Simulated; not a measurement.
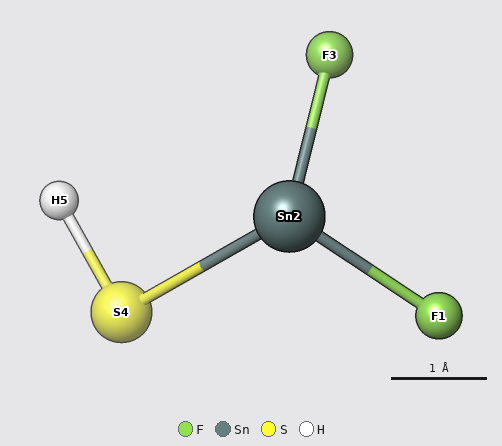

*The input geometry (ball-and-stick view, seen at a tilt; atoms are numbered from 1 in the order of the input). Sticks mark near contacts.*

## Molecular dynamics of SnHSF₂ (part 1 of 2)

The run: molecular dynamics of SnHSF₂, multiplicity 2. Method and program: ROKS BLYP-d3bj/def2-SVP.

The geometry comes from this level: PBE0-D4/def2-TZVP. Figures and captions count atoms from 1; the log counts them from 0 in places.

## Input
```yaml
crystal:
  periodic: [false, false, false]
  atoms:
    - {symbol: F, position_ang: [-0.175516, -1.777615, 1.444551]}
    - {symbol: Sn, position_ang: [0.261817, -0.012935, 0.831912]}
    - {symbol: F, position_ang: [1.933081, -0.262634, -0.085357]}
    - {symbol: S, position_ang: [-1.412682, 0.560561, -0.823363]}
    - {symbol: H, position_ang: [-0.556901, 1.418924, -1.409143]}
basis:
  gaussian: {orbitals: def2-SVP}
magnetization: {spin_polarized: false, initial_magnetization: 1}
hamiltonian: {xc: {name: BLYP}, dispersion: d3bj}
md: {timestep: 1 fs, n_steps: 50, ensemble: nvt_langevin, temperature: 1000, initial_velocities: maxwell_boltzmann, friction: 0.01, seed: 942}
```

Run on 4 threads of Intel Xeon @ 2.60GHz, 23 GiB of memory available, shared host.

Launch command:
```bash
dft run in.yaml --threads 4 --pin off --events-out ev --progress --plain --max-ram 10444MiB
```

## What the program printed
```
Functional definition: BLYP
  name "BLYP"
  cite "Becke, Phys. Rev. A 38, 3098 (1988) doi:10.1103/PhysRevA.38.3098"
  cite "Lee, Yang & Parr, Phys. Rev. B 37, 785 (1988) doi:10.1103/PhysRevB.37.785"
  parameter beta = 0.0042
  parameter a = 0.04918
  parameter b = 0.132
  parameter c = 0.2533
  parameter d = 0.349
  exchange = b88_x(beta = beta)
  correlation = lyp_c(a = a, b = b, c = c, d = d)
850 factors; their error is unknown
mean field evaluation 1: about -22103.1178 eV, gradient 5.6e1 eV
mean field evaluation 2: about -22033.0913 eV, gradient 1.9e2 eV
mean field evaluation 4: about -22107.0462 eV, gradient 2.0e1 eV
mean field evaluation 8: about -22108.7575 eV, gradient 3.0e-1 eV
mean field evaluation 16: about -22108.7174 eV, gradient 5.3e-5 eV
mean field evaluation 32: about -22087.4563 eV, gradient 2.9e1 eV
mean field -22108.71735415 eV, -812.4803769380 hartree, gradient 5.3e-5 eV, S^2 0.750000; 3 other end points of the search recorded, 0 dependent functions left out
the calculation of the forces begins
reference -22108.71764174 eV, -812.4803875067 hartree; 29, 28 occupied and 48, 49 virtual orbitals, 850 factors
md step     0: t =     0.00 fs  T =   800.0 K  F+E_penalty+E_count = -22108.95585975 eV  E_kin = 0.517040 eV  (97 SCF iters)
these checks for a lower state are left out or cut short: starts, cluster_reference, orbital_swaps, neighbouring_geometries, increment
850 factors; their error is unknown
mean field -22108.69785156 eV, -812.4796602311 hartree, gradient 7.0e-5 eV, S^2 0.750000; 0 other end points of the search recorded, 0 dependent functions left out
the calculation of the forces begins
reference -22108.69813915 eV, -812.4796707998 hartree; 29, 28 occupied and 48, 49 virtual orbitals, 850 factors
md step     1: t =     1.00 fs  T =   784.0 K  F+E_penalty+E_count = -22108.93664874 eV  E_kin = 0.506682 eV  (27 SCF iters, 3 dispersion substeps)
[... from here on the SCF iterations and repeated set-up lines of each step are left out, up to the last step ...]
md step     2: t =     2.00 fs  T =   825.7 K  F+E_penalty+E_count = -22108.91152121 eV  E_kin = 0.533639 eV  (28 SCF iters, 3 dispersion substeps)
md step     3: t =     3.00 fs  T =   815.1 K  F+E_penalty+E_count = -22108.88096699 eV  E_kin = 0.526810 eV  (28 SCF iters, 3 dispersion substeps)
md step     4: t =     4.00 fs  T =   773.9 K  F+E_penalty+E_count = -22108.84906040 eV  E_kin = 0.500196 eV  (27 SCF iters, 3 dispersion substeps)
md step     5: t =     5.00 fs  T =   765.5 K  F+E_penalty+E_count = -22108.82106533 eV  E_kin = 0.494729 eV  (27 SCF iters, 3 dispersion substeps)
md step     6: t =     6.00 fs  T =   708.8 K  F+E_penalty+E_count = -22108.80577396 eV  E_kin = 0.458101 eV  (27 SCF iters, 3 dispersion substeps)
md step     7: t =     7.00 fs  T =   672.3 K  F+E_penalty+E_count = -22108.80745476 eV  E_kin = 0.434486 eV  (27 SCF iters, 3 dispersion substeps)
md step     8: t =     8.00 fs  T =   734.6 K  F+E_penalty+E_count = -22108.81747700 eV  E_kin = 0.474767 eV  (27 SCF iters, 3 dispersion substeps)
md step     9: t =     9.00 fs  T =   751.1 K  F+E_penalty+E_count = -22108.82622903 eV  E_kin = 0.485461 eV  (27 SCF iters, 3 dispersion substeps)
md step    10: t =    10.00 fs  T =   763.5 K  F+E_penalty+E_count = -22108.82922163 eV  E_kin = 0.493419 eV  (27 SCF iters, 3 dispersion substeps)
md step    11: t =    11.00 fs  T =   747.3 K  F+E_penalty+E_count = -22108.82885008 eV  E_kin = 0.483002 eV  (27 SCF iters, 3 dispersion substeps)
md step    12: t =    12.00 fs  T =   788.7 K  F+E_penalty+E_count = -22108.82971055 eV  E_kin = 0.509748 eV  (27 SCF iters, 3 dispersion substeps)
md step    13: t =    13.00 fs  T =   856.1 K  F+E_penalty+E_count = -22108.84536172 eV  E_kin = 0.553293 eV  (28 SCF iters, 3 dispersion substeps)
md step    14: t =    14.00 fs  T =   990.4 K  F+E_penalty+E_count = -22108.87114437 eV  E_kin = 0.640083 eV  (27 SCF iters, 3 dispersion substeps)
md step    15: t =    15.00 fs  T =  1098.7 K  F+E_penalty+E_count = -22108.89316266 eV  E_kin = 0.710119 eV  (28 SCF iters, 3 dispersion substeps)
md step    16: t =    16.00 fs  T =  1074.9 K  F+E_penalty+E_count = -22108.90668379 eV  E_kin = 0.694700 eV  (28 SCF iters, 3 dispersion substeps)
md step    17: t =    17.00 fs  T =  1042.8 K  F+E_penalty+E_count = -22108.91238912 eV  E_kin = 0.673958 eV  (27 SCF iters, 3 dispersion substeps)
md step    18: t =    18.00 fs  T =  1035.7 K  F+E_penalty+E_count = -22108.91664759 eV  E_kin = 0.669360 eV  (27 SCF iters, 3 dispersion substeps)
md step    19: t =    19.00 fs  T =  1100.1 K  F+E_penalty+E_count = -22108.92645516 eV  E_kin = 0.711021 eV  (27 SCF iters, 3 dispersion substeps)
md step    20: t =    20.00 fs  T =  1070.0 K  F+E_penalty+E_count = -22108.94036115 eV  E_kin = 0.691559 eV  (28 SCF iters, 3 dispersion substeps)
md step    21: t =    21.00 fs  T =   958.4 K  F+E_penalty+E_count = -22108.95173119 eV  E_kin = 0.619392 eV  (28 SCF iters, 3 dispersion substeps)
md step    22: t =    22.00 fs  T =   875.1 K  F+E_penalty+E_count = -22108.95724076 eV  E_kin = 0.565574 eV  (29 SCF iters, 3 dispersion substeps)
md step    23: t =    23.00 fs  T =   838.9 K  F+E_penalty+E_count = -22108.95316398 eV  E_kin = 0.542181 eV  (29 SCF iters, 3 dispersion substeps)
md step    24: t =    24.00 fs  T =   848.4 K  F+E_penalty+E_count = -22108.94585945 eV  E_kin = 0.548296 eV  (28 SCF iters, 3 dispersion substeps)
md step    25: t =    25.00 fs  T =   888.2 K  F+E_penalty+E_count = -22108.94724131 eV  E_kin = 0.574035 eV  (27 SCF iters, 3 dispersion substeps)
md step    26: t =    26.00 fs  T =   875.9 K  F+E_penalty+E_count = -22108.95433702 eV  E_kin = 0.566113 eV  (28 SCF iters, 3 dispersion substeps)
md step    27: t =    27.00 fs  T =   883.2 K  F+E_penalty+E_count = -22108.95786844 eV  E_kin = 0.570819 eV  (29 SCF iters, 3 dispersion substeps)
md step    28: t =    28.00 fs  T =   728.6 K  F+E_penalty+E_count = -22108.95414657 eV  E_kin = 0.470894 eV  (31 SCF iters, 3 dispersion substeps)
md step    29: t =    29.00 fs  T =   695.7 K  F+E_penalty+E_count = -22108.94427942 eV  E_kin = 0.449620 eV  (30 SCF iters, 3 dispersion substeps)
md step    30: t =    30.00 fs  T =   768.2 K  F+E_penalty+E_count = -22108.93484774 eV  E_kin = 0.496492 eV  (30 SCF iters, 3 dispersion substeps)
md step    31: t =    31.00 fs  T =   763.7 K  F+E_penalty+E_count = -22108.93131886 eV  E_kin = 0.493551 eV  (31 SCF iters, 3 dispersion substeps)
md step    32: t =    32.00 fs  T =   821.2 K  F+E_penalty+E_count = -22108.93103358 eV  E_kin = 0.530723 eV  (31 SCF iters, 3 dispersion substeps)
md step    33: t =    33.00 fs  T =   888.9 K  F+E_penalty+E_count = -22108.93123831 eV  E_kin = 0.574513 eV  (31 SCF iters, 3 dispersion substeps)
md step    34: t =    34.00 fs  T =   858.8 K  F+E_penalty+E_count = -22108.92898445 eV  E_kin = 0.555034 eV  (32 SCF iters, 3 dispersion substeps)
md step    35: t =    35.00 fs  T =   816.2 K  F+E_penalty+E_count = -22108.92017677 eV  E_kin = 0.527488 eV  (34 SCF iters, 3 dispersion substeps)
md step    36: t =    36.00 fs  T =   753.9 K  F+E_penalty+E_count = -22108.90447114 eV  E_kin = 0.487260 eV  (35 SCF iters, 3 dispersion substeps)
md step    37: t =    37.00 fs  T =   717.4 K  F+E_penalty+E_count = -22108.88854349 eV  E_kin = 0.463668 eV  (35 SCF iters, 3 dispersion substeps)
md step    38: t =    38.00 fs  T =   739.0 K  F+E_penalty+E_count = -22108.87942615 eV  E_kin = 0.477611 eV  (35 SCF iters, 3 dispersion substeps)
md step    39: t =    39.00 fs  T =   694.2 K  F+E_penalty+E_count = -22108.87309744 eV  E_kin = 0.448664 eV  (35 SCF iters, 3 dispersion substeps)
md step    40: t =    40.00 fs  T =   662.9 K  F+E_penalty+E_count = -22108.86860248 eV  E_kin = 0.428416 eV  (36 SCF iters, 3 dispersion substeps)
md step    41: t =    41.00 fs  T =   691.6 K  F+E_penalty+E_count = -22108.86584200 eV  E_kin = 0.446978 eV  (36 SCF iters, 3 dispersion substeps)
md step    42: t =    42.00 fs  T =   643.7 K  F+E_penalty+E_count = -22108.85690746 eV  E_kin = 0.416043 eV  (34 SCF iters, 3 dispersion substeps)
md step    43: t =    43.00 fs  T =   775.2 K  F+E_penalty+E_count = -22108.83966566 eV  E_kin = 0.501027 eV  (37 SCF iters, 3 dispersion substeps)
md step    44: t =    44.00 fs  T =   672.5 K  F+E_penalty+E_count = -22108.81829196 eV  E_kin = 0.434638 eV  (35 SCF iters, 3 dispersion substeps)
md step    45: t =    45.00 fs  T =   540.1 K  F+E_penalty+E_count = -22108.80011743 eV  E_kin = 0.349057 eV  (37 SCF iters, 3 dispersion substeps)
md step    46: t =    46.00 fs  T =   501.3 K  F+E_penalty+E_count = -22108.79084909 eV  E_kin = 0.324001 eV  (35 SCF iters, 3 dispersion substeps)
md step    47: t =    47.00 fs  T =   567.1 K  F+E_penalty+E_count = -22108.78942292 eV  E_kin = 0.366520 eV  (38 SCF iters, 3 dispersion substeps)
md step    48: t =    48.00 fs  T =   639.2 K  F+E_penalty+E_count = -22108.79097980 eV  E_kin = 0.413146 eV  (38 SCF iters, 3 dispersion substeps)
md step    49: t =    49.00 fs  T =   636.1 K  F+E_penalty+E_count = -22108.78966858 eV  E_kin = 0.411116 eV  (37 SCF iters, 3 dispersion substeps)
these checks for a lower state are left out or cut short: starts, cluster_reference, orbital_swaps, neighbouring_geometries, increment
850 factors; their error is unknown
mean field -22108.54213980 eV, -812.4739379295 hartree, gradient 2.5e-5 eV, S^2 0.750000; 0 other end points of the search recorded, 0 dependent functions left out
the calculation of the forces begins
reference -22108.54242402 eV, -812.4739483743 hartree; 29, 28 occupied and 48, 49 virtual orbitals, 850 factors
850 factors; their error is unknown
mean field evaluation 416: about -22103.6693 eV, gradient 3.4e1 eV
mean field evaluation 448: about -22107.8856 eV, gradient 5.8e0 eV
mean field evaluation 480: about -22045.7980 eV, gradient 9.2e1 eV
mean field -22108.54213980 eV, -812.4739379295 hartree, gradient 2.5e-5 eV, S^2 0.750000; 7 other end points of the search recorded, 0 dependent functions left out
the calculation of the forces begins
reference -22108.54242402 eV, -812.4739483743 hartree; 29, 28 occupied and 48, 49 virtual orbitals, 850 factors
md step    50: t =    50.00 fs  T =   614.7 K  F+E_penalty+E_count = -22108.78134693 eV  E_kin = 0.397284 eV  (179 SCF iters, 3 dispersion substeps)
```

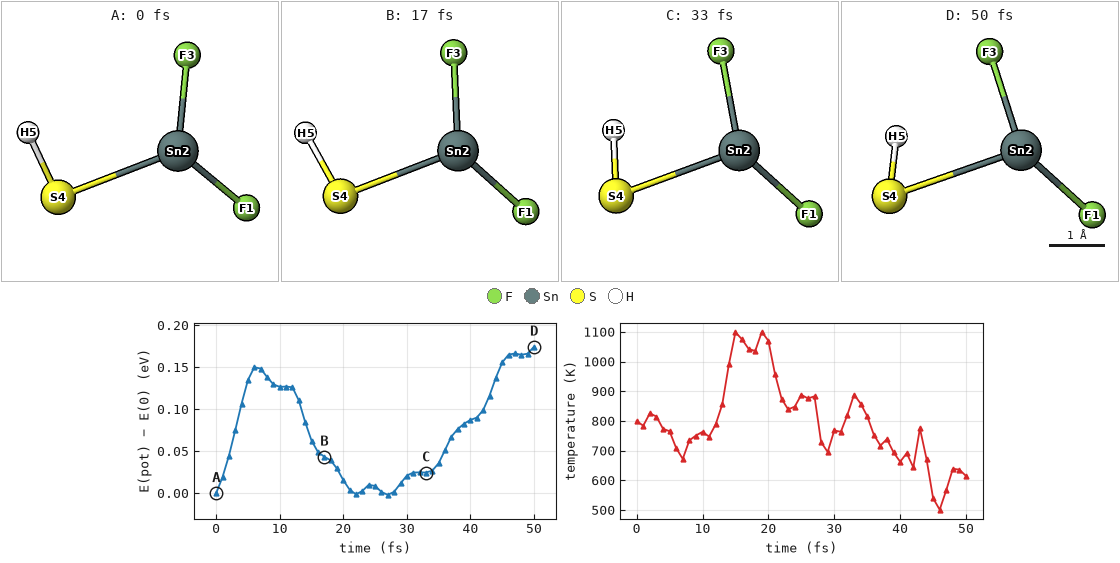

*Frames of the molecular dynamics (ball-and-stick, seen on its broad side) above the curves, on which the letters mark them.*

The trajectory kept here has 51 frames over 50 fs. The temperature starts at 800 K, ranges from 501 to 1100 K and averages 725 K over the second half. The potential energy ends 0.175 eV above its first value. After an unweighted best fit of the last frame on the first, the root-mean-square displacement is 0.52 Å.

```
Total energy: -22108.78163114 eV, -812.4827390741 hartree
Atom 0 at    -0.138605    -1.949132     1.565552 Å, force     0.417853     1.040869    -0.423018 eV/Å
Atom 1 at     0.206220    -0.009684     0.942461 Å, force     0.051016    -0.552555    -0.677715 eV/Å
Atom 2 at     1.697185     0.298429    -0.467794 Å, force    -0.661711    -0.499133     0.850283 eV/Å
Atom 3 at    -1.477327     0.380936    -1.057010 Å, force     0.008871    -0.104144     0.518366 eV/Å
Atom 4 at    -0.329076     0.107211    -1.729013 Å, force     0.183971     0.114964    -0.267916 eV/Å
Dipole moment:    -0.144506     0.346558     0.177485 e Å
```

## Trajectory as extended XYZ (Å, eV, eV/Å), 51 frames, from step=0 to step=50
```
5
Properties=species:S:1:pos:R:3:forces:R:3 step=0 time_fs=0.0 energy=-22108.95586 temperature=800.0
F    -0.1755   -1.7776    1.4446   -0.3140  -1.2947   0.4392
Sn    0.2618   -0.0129    0.8319   -0.1728   1.2310   0.9516
F     1.9331   -0.2626   -0.0854    1.1959  -0.1864  -0.6668
S    -1.4127    0.5606   -0.8234   -1.0235  -0.0807  -0.4836
H    -0.5569    1.4189   -1.4091    0.3145   0.3309  -0.2404
5
Properties=species:S:1:pos:R:3:forces:R:3 step=1 time_fs=1.0 energy=-22108.93665 temperature=784.0
F    -0.1780   -1.7722    1.4434   -0.3417  -1.4212   0.4814
Sn    0.2614   -0.0128    0.8320   -0.2020   1.3792   1.0255
F     1.9261   -0.2546   -0.0876    1.3294  -0.2092  -0.7387
S    -1.4062    0.5527   -0.8215   -0.9165   0.1485  -0.7031
H    -0.5508    1.3931   -1.4616    0.1307   0.1026  -0.0651
5
Properties=species:S:1:pos:R:3:forces:R:3 step=2 time_fs=2.0 energy=-22108.91152 temperature=825.7
F    -0.1800   -1.7687    1.4409   -0.3637  -1.5240   0.5148
Sn    0.2609   -0.0127    0.8320   -0.2133   1.4970   1.0992
F     1.9190   -0.2463   -0.0917    1.4457  -0.2271  -0.8009
S    -1.3999    0.5450   -0.8194   -0.7886   0.3982  -0.9748
H    -0.5463    1.3691   -1.5161   -0.0800  -0.1442   0.1617
5
Properties=species:S:1:pos:R:3:forces:R:3 step=3 time_fs=3.0 energy=-22108.88097 temperature=815.1
F    -0.1814   -1.7666    1.4385   -0.3776  -1.5951   0.5371
Sn    0.2605   -0.0126    0.8321   -0.1943   1.5766   1.1604
F     1.9128   -0.2375   -0.0975    1.5256  -0.2380  -0.8429
S    -1.3943    0.5368   -0.8172   -0.6814   0.6246  -1.2645
H    -0.5466    1.3445   -1.5726   -0.2723  -0.3680   0.4099
5
Properties=species:S:1:pos:R:3:forces:R:3 step=4 time_fs=4.0 energy=-22108.84906 temperature=773.9
F    -0.1816   -1.7649    1.4382   -0.3841  -1.6398   0.5526
Sn    0.2606   -0.0123    0.8324   -0.1457   1.6208   1.2026
F     1.9078   -0.2294   -0.1051    1.5630  -0.2424  -0.8619
S    -1.3888    0.5285   -0.8154   -0.6120   0.7971  -1.5301
H    -0.5464    1.3161   -1.6253   -0.4212  -0.5357   0.6367
5
Properties=species:S:1:pos:R:3:forces:R:3 step=5 time_fs=5.0 energy=-22108.82107 temperature=765.5
F    -0.1817   -1.7632    1.4394   -0.3842  -1.6609   0.5616
Sn    0.2610   -0.0114    0.8332   -0.0855   1.6361   1.2333
F     1.9029   -0.2217   -0.1143    1.5750  -0.2438  -0.8672
S    -1.3830    0.5213   -0.8139   -0.6009   0.8959  -1.7355
H    -0.5466    1.2836   -1.6721   -0.5044  -0.6273   0.8078
5
Properties=species:S:1:pos:R:3:forces:R:3 step=6 time_fs=6.0 energy=-22108.80577 temperature=708.8
F    -0.1832   -1.7621    1.4419   -0.3739  -1.6462   0.5592
Sn    0.2613   -0.0103    0.8342   -0.0495   1.6171   1.2588
F     1.8979   -0.2131   -0.1239    1.5812  -0.2453  -0.8708
S    -1.3791    0.5150   -0.8130   -0.6559   0.9026  -1.8359
H    -0.5510    1.2443   -1.7119   -0.5019  -0.6283   0.8886
5
Properties=species:S:1:pos:R:3:forces:R:3 step=7 time_fs=7.0 energy=-22108.80745 temperature=672.3
F    -0.1857   -1.7623    1.4444   -0.3538  -1.5970   0.5455
Sn    0.2613   -0.0095    0.8348    0.0012   1.5585   1.2653
F     1.8942   -0.2041   -0.1340    1.5477  -0.2414  -0.8522
S    -1.3768    0.5087   -0.8128   -0.7794   0.8293  -1.8216
H    -0.5595    1.2000   -1.7419   -0.4158  -0.5495   0.8631
5
Properties=species:S:1:pos:R:3:forces:R:3 step=8 time_fs=8.0 energy=-22108.81748 temperature=734.6
F    -0.1884   -1.7642    1.4469   -0.3248  -1.5145   0.5201
Sn    0.2612   -0.0090    0.8352    0.0601   1.4628   1.2743
F     1.8910   -0.1948   -0.1448    1.4969  -0.2350  -0.8234
S    -1.3749    0.5021   -0.8123   -0.9802   0.6992  -1.7079
H    -0.5729    1.1539   -1.7636   -0.2520  -0.4125   0.7369
5
Properties=species:S:1:pos:R:3:forces:R:3 step=9 time_fs=9.0 energy=-22108.82623 temperature=751.1
F    -0.1913   -1.7662    1.4500   -0.2945  -1.4286   0.4932
Sn    0.2610   -0.0087    0.8357    0.0979   1.3677   1.2886
F     1.8867   -0.1850   -0.1557    1.4622  -0.2316  -0.8037
S    -1.3734    0.4961   -0.8118   -1.2774   0.5019  -1.4573
H    -0.5923    1.1045   -1.7795    0.0118  -0.2095   0.4793
5
Properties=species:S:1:pos:R:3:forces:R:3 step=10 time_fs=10.0 energy=-22108.82922 temperature=763.5
F    -0.1941   -1.7683    1.4529   -0.2655  -1.3509   0.4693
Sn    0.2602   -0.0083    0.8368    0.1631   1.2760   1.2726
F     1.8829   -0.1749   -0.1670    1.3920  -0.2241  -0.7630
S    -1.3729    0.4911   -0.8112   -1.6011   0.2932  -1.1250
H    -0.6104    1.0518   -1.7919    0.3116   0.0058   0.1461
5
Properties=species:S:1:pos:R:3:forces:R:3 step=11 time_fs=11.0 energy=-22108.82885 temperature=747.3
F    -0.1967   -1.7720    1.4562   -0.2273  -1.2375   0.4331
Sn    0.2589   -0.0077    0.8382    0.2516   1.1437   1.2424
F     1.8802   -0.1641   -0.1785    1.2831  -0.2121  -0.6974
S    -1.3730    0.4864   -0.8107   -1.8866   0.1287  -0.8023
H    -0.6249    1.0028   -1.8022    0.5792   0.1771  -0.1757
5
Properties=species:S:1:pos:R:3:forces:R:3 step=12 time_fs=12.0 energy=-22108.82971 temperature=788.7
F    -0.2000   -1.7774    1.4595   -0.1805  -1.0868   0.3837
Sn    0.2572   -0.0067    0.8401    0.3454   0.9754   1.2009
F     1.8781   -0.1533   -0.1902    1.1520  -0.1981  -0.6149
S    -1.3739    0.4813   -0.8108   -2.0889   0.0268  -0.5523
H    -0.6369    0.9623   -1.8126    0.7720   0.2827  -0.4173
5
Properties=species:S:1:pos:R:3:forces:R:3 step=13 time_fs=13.0 energy=-22108.84536 temperature=856.1
F    -0.2034   -1.7846    1.4623   -0.1266  -0.9081   0.3253
Sn    0.2555   -0.0056    0.8429    0.4302   0.7801   1.1450
F     1.8762   -0.1425   -0.2019    1.0056  -0.1827  -0.5202
S    -1.3756    0.4758   -0.8119   -2.0596   0.0619  -0.5673
H    -0.6379    0.9292   -1.8284    0.7503   0.2488  -0.3828
```

Run time: the run behind this (5 atoms in its input) needed 38 s (wall time) on 4 threads of Intel Xeon at 2.6 GHz. The machine was shared, and the program was a development build.
